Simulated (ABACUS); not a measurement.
**KCl: geometry relaxation (part 1 of 2)**

The run: geometry relaxation of KCl (Fm-3m, 2 atoms in the cell). Method and program: Kohn-Sham DFT of a periodic cell, SCAN, SG15 ONCV 1.2 PBE, no spin polarisation (ABACUS 3.10.1).

The structure derives from an entry of the Crystallography Open Database.

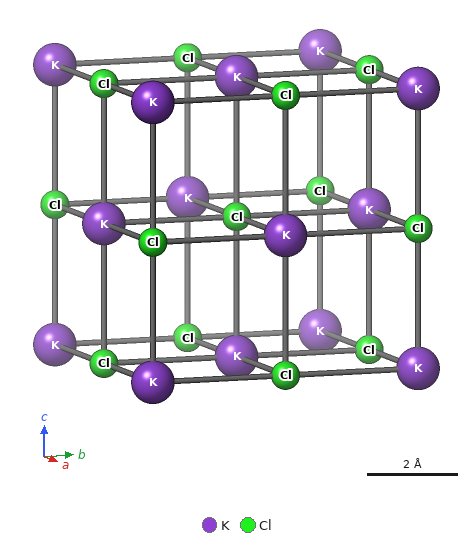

Fig. 1: The structure as given in the input (ball-and-stick view of the cell 4 times as large as that of the calculation, set on its symmetry axes, seen slightly off an axis). Near neighbours in the crystal (not all of them lie inside the picture): K has 6 Cl at 3.15 Å; Cl has 6 K at 3.15 Å.

**The input**
```
INPUT_PARAMETERS
suffix              KCl
calculation         cell-relax
basis_type          pw
pseudo_dir          ./
symmetry            1
dft_functional      scan
ecutwfc             86
pseudo_rcut         10
nspin               1
nbands              12
ks_solver           dav
smearing_method     fd
smearing_sigma      0.00367493
scf_thr             1e-08
scf_nmax            100
mixing_type         broyden
mixing_beta         0.7
cal_force           1
cal_stress          1
mixing_tau          1
relax_nmax          60
force_thr_ev        0.005
relax_method        cg
out_stru            1
stress_thr          0.2
kpar                4
```

**File STRU**
```
ATOMIC_SPECIES
K 39.0983 K_ONCV_PBE-1.2.upf
Cl 35.4500 Cl_ONCV_PBE-1.2.upf

LATTICE_CONSTANT
1.8897261246

LATTICE_VECTORS
0.0000000000 3.1464700000 3.1464700000
3.1464700000 0.0000000000 3.1464700000
3.1464700000 3.1464700000 0.0000000000

ATOMIC_POSITIONS
Direct

K
0.0
1
0.0000000000 0.0000000000 0.0000000000 1 1 1

Cl
0.0
1
0.5000000000 0.5000000000 0.5000000000 1 1 1
```

**File KPT**
```
K_POINTS
0
Gamma
4 4 4 0 0 0
```

Hardware: 4 threads of Intel Xeon @ 2.50GHz (Skylake/Cascade Lake), 16 GiB of memory available, shared host.

Run as:
```bash
OMP_NUM_THREADS=1 mpirun -np 4 abacus > log
```

**Log**
```
ABACUS v3.10.1

               Atomic-orbital Based Ab-initio Computation at UStc

 ------------------------------------------------------------------------------------

 READING GENERAL INFORMATION
                           global_out_dir = OUT.KCl/
                           global_in_card = INPUT
                               pseudo_dir = ./
                              orbital_dir =
                                    DSIZE = 4
                                    GSIZE = 1

 READING UNITCELL INFORMATION
                                    ntype = 2
                  lattice constant (Bohr) = 1.88973
              lattice constant (Angstrom) = 1

 READING ATOM TYPE 1
                               atom label = K
                      L=0, number of zeta = 1
                      L=1, number of zeta = 1
                      L=2, number of zeta = 1
             number of atom for this type = 1

 READING ATOM TYPE 2
                               atom label = Cl
                      L=0, number of zeta = 1
                      L=1, number of zeta = 1
                      L=2, number of zeta = 1
             number of atom for this type = 1

                        TOTAL ATOM NUMBER = 2
DIRECT COORDINATES
    atom                   x                   y                   z     mag                  vx                  vy                  vz
taud_K1            0.0000000000        0.0000000000        0.0000000000  0.0000        0.0000000000        0.0000000000        0.0000000000
taud_Cl1            0.5000000000        0.5000000000        0.5000000000  0.0000        0.0000000000        0.0000000000        0.0000000000

                          Volume (Bohr^3) = 420.434
                             Volume (A^3) = 62.3018

 Lattice vectors: (Cartesian coordinate: in unit of a_0)
                   +0            +3.14647            +3.14647
             +3.14647                  +0            +3.14647
             +3.14647            +3.14647                  +0
 Reciprocal vectors: (Cartesian coordinate: in unit of 2 pi/a_0)
            -0.158908           +0.158908           +0.158908
            +0.158908           -0.158908           +0.158908
            +0.158908           +0.158908           -0.158908
 The esolver type has been set to : ksdft_pw

                PAO radial cut off (Bohr) = 10

 Read in pseudopotential file is K_ONCV_PBE-1.2.upf
                     pseudopotential type = NC
          exchange-correlation functional = PBE
                 nonlocal core correction = 0
                        valence electrons = 9
                                     lmax = 2
                           number of zeta = 0
                     number of projectors = 6
                           L of projector = 0
                           L of projector = 0
                           L of projector = 1
                           L of projector = 1
                           L of projector = 2
                           L of projector = 2
 XC functional updated to : scan
          exchange-correlation functional = SCAN
                PAO radial cut off (Bohr) = 10

 Read in pseudopotential file is Cl_ONCV_PBE-1.2.upf
                     pseudopotential type = NC
          exchange-correlation functional = PBE
                 nonlocal core correction = 0
                        valence electrons = 7
                                     lmax = 1
                           number of zeta = 0
                     number of projectors = 4
                           L of projector = 0
                           L of projector = 0
                           L of projector = 1
                           L of projector = 1
 XC functional updated to : scan
          exchange-correlation functional = SCAN
     initial pseudo atomic orbital number = 0

 SETUP THE ELECTRONS NUMBER
             electron number of element K = 9
       total electron number of element K = 9
            electron number of element Cl = 7
      total electron number of element Cl = 7
            AUTOSET number of electrons:  = 16
                           occupied bands = 8
                                   NBANDS = 12
                                   NLOCAL = 18

%%%%%%%%%%%%%%%%%%%%%%%%%%%%%%%%%%%%%%%%%%%%%%%%%%%%%%%%%%%%%%%%%%%%%%%%%%%%%%%%%%%%%%%%%%%%%%%%%%%%%%%%%%
 Warning: the number of valence electrons in pseudopotential > 1 for K: [Ar] 4s1
 Pseudopotentials with additional electrons can yield (more) accurate outcomes, but may be less efficient.
 If you're confident that your chosen pseudopotential is appropriate, you can safely ignore this warning.
%%%%%%%%%%%%%%%%%%%%%%%%%%%%%%%%%%%%%%%%%%%%%%%%%%%%%%%%%%%%%%%%%%%%%%%%%%%%%%%%%%%%%%%%%%%%%%%%%%%%%%%%%%

 SETUP THE PLANE WAVE BASIS
 energy cutoff for charge/potential (unit:Ry) = 344
            fft grid for charge/potential = [ 50, 50, 50 ]
                        fft grid division = [ 1, 1, 1 ]
        big fft grid for charge/potential = [ 50, 50, 50 ]
                                     nbxx = 125000
                                     nrxx = 125000

 SETUP PLANE WAVES FOR CHARGE/POTENTIAL
                    number of plane waves = 45239
                         number of sticks = 1663

 PARALLEL PW FOR CHARGE/POTENTIAL
     PROC   COLUMNS(POT)             PW
        1           1663          45239
 --------------- sum -------------------
        1           1663          45239
                            number of |g| = 414
                                  max |g| = 31.1103
                                  min |g| = 0

----------- Double Check Mixing Parameters Begin ------------
mixing_type: broyden
mixing_beta: 0.7
mixing_gg0: 1
mixing_gg0_min: 0.1
mixing_ndim: 8
----------- Double Check Mixing Parameters End ------------

 LATTICE VECTORS: (CARTESIAN COORDINATE: IN UNIT OF A0)
                   +0            +3.14647            +3.14647
             +3.14647                  +0            +3.14647
             +3.14647            +3.14647                  +0
                       right hand lattice = 1
                                   NORM_A = 4.44978
                                   NORM_B = 4.44978
                                   NORM_C = 4.44978
                           ALPHA (DEGREE) = 60
                           BETA  (DEGREE) = 60
                           GAMMA (DEGREE) = 60

 The lattice vectors have been changed (STRU_SIMPLE.cif)

(for optimal symmetric configuration:)
                             BRAVAIS TYPE = 3
                     BRAVAIS LATTICE NAME = 03. Cubic F (face-centered)
                                    ibrav = 3
                                    IBRAV = 3
                                  BRAVAIS = FACE CENTERED CUBIC
                       LATTICE CONSTANT A = 6.29294
Original cell was already a primitive cell.
                        ROTATION MATRICES = 48
              PURE POINT GROUP OPERATIONS = 48
                   SPACE GROUP OPERATIONS = 48
                              POINT GROUP = O_h
               POINT GROUP IN SPACE GROUP = O_h

 SETUP K-POINTS
                                    nspin = 1
                   Input type of k points = Monkhorst-Pack(Gamma)
                                   nkstot = 64
                       right hand lattice = 1
(for reciprocal lattice: )
                             BRAVAIS TYPE = 2
                     BRAVAIS LATTICE NAME = 02. Cubic I (body-centered)
                                    ibrav = 2
                       right hand lattice = 1
(for k-lattice: )
                             BRAVAIS TYPE = 2
                     BRAVAIS LATTICE NAME = 02. Cubic I (body-centered)
                                    ibrav = 2
                       right hand lattice = 1
                        ROTATION MATRICES = 48
                               nkstot_ibz = 8
K-POINTS REDUCTION ACCORDING TO SYMMETRY
     IBZ    DIRECT_X    DIRECT_Y    DIRECT_Z  WEIGHT  ibz2bz
       1  0.00000000  0.00000000  0.00000000  0.0156       0
       2  0.25000000  0.25000000  0.25000000  0.1250       1
       3  0.50000000  0.50000000  0.50000000  0.0625       2
       4  0.25000000  0.25000000  0.00000000  0.0938       5
       5  0.50000000  0.50000000  0.25000000  0.3750       6
       6  0.50000000  0.25000000  0.25000000  0.1875       7
       7  0.50000000  0.50000000  0.00000000  0.0469      10
       8  0.50000000  0.25000000 -0.25000000  0.0938      27

                               nkstot now = 8
[... K-POINTS DIRECT COORDINATES: 8 rows ...]

           k-point number in this process = 2
       minimum distributed K point number = 2
[... stars of the k points ...]

[... K-POINTS CARTESIAN COORDINATES: 2 rows ...]

[... K-POINTS DIRECT COORDINATES: 2 rows ...]

 SETUP PLANE WAVES FOR WAVE FUNCTIONS
     energy cutoff for wavefunc (unit:Ry) = 86
              fft grid for wave functions = [ 50, 50, 50 ]
                    number of plane waves = 6081
                         number of sticks = 439

 PARALLEL PW FOR WAVE FUNCTIONS
     PROC   COLUMNS(POT)             PW
        1            439           6081
 --------------- sum -------------------
        1            439           6081

 SETUP NONLOCAL PSEUDOPOTENTIALS IN PLANE WAVE BASIS
 K non-local projectors:
 projector 1 L=0
 projector 2 L=0
 projector 3 L=1
 projector 4 L=1
 projector 5 L=2
 projector 6 L=2
 Cl non-local projectors:
 projector 1 L=0
 projector 2 L=0
 projector 3 L=1
 projector 4 L=1
      TOTAL NUMBER OF NONLOCAL PROJECTORS = 26

 Init Non-Local PseudoPotential table :
 Init Non-Local-Pseudopotential done.

                                     npwx = 5769

 -------------------------------------------
 STEP OF RELAXATION : 1
 -------------------------------------------
                                 init_chg = atomic

 PW ALGORITHM --------------- ION=   1  ELEC=   1--------------------------------

 Density error is 0.1713347264
                          Error Threshold = 0.01
----------------------------------------------------------
     Energy           Rydberg                 eV
----------------------------------------------------------
 E_KohnSham     -87.3606291998       -1188.6023379819
 E_Harris       -88.1317154314       -1199.0935043819
 E_Fermi        0.2092894391         2.8475289028
----------------------------------------------------------

 PW ALGORITHM --------------- ION=   1  ELEC=   2--------------------------------

 Density error is 0.0126012197675
                          Error Threshold = 0.00107084204
----------------------------------------------------------
     Energy           Rydberg                 eV
----------------------------------------------------------
 E_KohnSham     -87.4104509437       -1189.2801975837
 E_Harris       -87.1057050326       -1185.1339167500
 E_Fermi        0.1305782358         1.7766080422
----------------------------------------------------------

 PW ALGORITHM --------------- ION=   1  ELEC=   3--------------------------------

 Density error is 0.00137473134258
                          Error Threshold = 7.87576235472e-05
----------------------------------------------------------
     Energy           Rydberg                 eV
----------------------------------------------------------
 E_KohnSham     -87.4129724069       -1189.3145038511
 E_Harris       -87.3856778797       -1188.9431427567
 E_Fermi        0.1421686349         1.9343035117
----------------------------------------------------------

 PW ALGORITHM --------------- ION=   1  ELEC=   4--------------------------------

 Density error is 6.54469307702e-05
                          Error Threshold = 8.59207089111e-06
----------------------------------------------------------
     Energy           Rydberg                 eV
----------------------------------------------------------
 E_KohnSham     -87.4133735341       -1189.3199614667
 E_Harris       -87.4361526134       -1189.6298867403
 E_Fermi        0.1397159112         1.9009324934
----------------------------------------------------------

 PW ALGORITHM --------------- ION=   1  ELEC=   5--------------------------------

 Density error is 4.35891076516e-05
                          Error Threshold = 4.09043317314e-07
----------------------------------------------------------
     Energy           Rydberg                 eV
----------------------------------------------------------
 E_KohnSham     -87.4133946808       -1189.3202491819
 E_Harris       -87.3848490862       -1188.9318664427
 E_Fermi        0.1404252027         1.9105828996
----------------------------------------------------------

 PW ALGORITHM --------------- ION=   1  ELEC=   6--------------------------------

 Density error is 4.75418582171e-06
                          Error Threshold = 2.72431922823e-07
```
